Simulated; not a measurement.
## AlN (F-43m): free strain along [001] against strain, fitted and tested on a withheld row

System: AlN (F-43m), 1 N and 1 Al in the cell. From the study “AlN (F-43m): modes against biaxial strain in the (001) plane”.

Method: DFT LDA, scalar-relativistic, plane waves, PAW; PAW set soft_1. Settings shared by all rows: cutoff 420 eV. The PAW files were made for PBE; the program adapts parts of them to the functional of the run, but their partial waves stay those of PBE, an approximation that was not tested in this session. Only the zone centre was solved, so an instability at another wavevector cannot show here.

Stress is positive in compression; energies are extrapolated to zero smearing, and E0 is that at rest; the axis is the normal of the plane; the edges not held and the atoms are relaxed in each cell.

Results; the value marked ? is withheld:

| strain (%) | free strain along [001] (%) |
| --- | --- |
| -4 | 4.011 |
| -3 | 3.078 |
| -2 | 2.101 |
| -1 | 1.076 |
| 0 | 0.000 |
| 1 | -1.133 |
| 2 | -2.330 |
| 3 | ? |
| 4 | -4.929 |

Choose a law, fit it, and give the withheld free strain along [001] (strain = 3 %).

**Law.** A free edge answers a strain in proportion at first, so a cubic holds the ratio and its change. In symbols, y = c0 + c1 x + c2 x² + c3 x³, both in %, with free strain along [001] in %.

**Fit.** Least squares on 8 rows gives c0 = 2.3582e-4, c1 = -1.10438, c2 = -0.028691 and c3 = -8.2217e-4.

| strain (%) | computed | fit | computed − fit |
| --- | --- | --- | --- |
| -4 | 4.011 | 4.0113 | -0.0003 |
| -3 | 3.078 | 3.0774 | 0.0006 |
| -2 | 2.101 | 2.1008 | 0.0002 |
| -1 | 1.076 | 1.0767 | -0.0007 |
| 0 | 0.000 | 0.0002 | -0.0002 |
| 1 | -1.133 | -1.1337 | 0.0007 |
| 2 | -2.330 | -2.3299 | -0.0001 |
| 4 | -4.929 | -4.9290 | 0.0000 |

At zero strain the ratio is −c1 = 1.1, which for a (001) plane of a cubic crystal is 2 C12/C11.

**Prediction.** At strain = 3 % the law predicts -3.5933 %. The computed value is -3.594 %, within one unit of its last digit of the prediction. The row lies between fitted rows, so this is an interpolation. The miss is of the size of the rounding of the printed values.

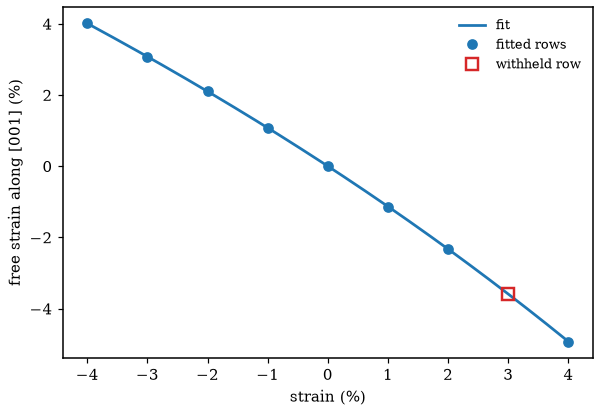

The rows, the fitted law and the withheld row.

Measured cost of this study's runs, whether or not they are used above (LDA, AlN, 2 atoms, cutoff 420 eV), all on 4 threads of Intel Xeon Platinum 8559C (Emerald Rapids), shared host:

| run | k-mesh | runs | wall time |
| --- | --- | --- | --- |
| cell relaxation | 10×10×10 | 1 | 0.99 s |
| cell relaxation | 12×12×12 | 9 | 1.1 to 3.9 s each |
| DFPT phonons | 12×12×12 | 9 | 3.4 to 15 s each |

[Hosts, paths, dates, database ids (printed as entryN), source tags and the programs' standing remarks are cut or masked in the printed files.]
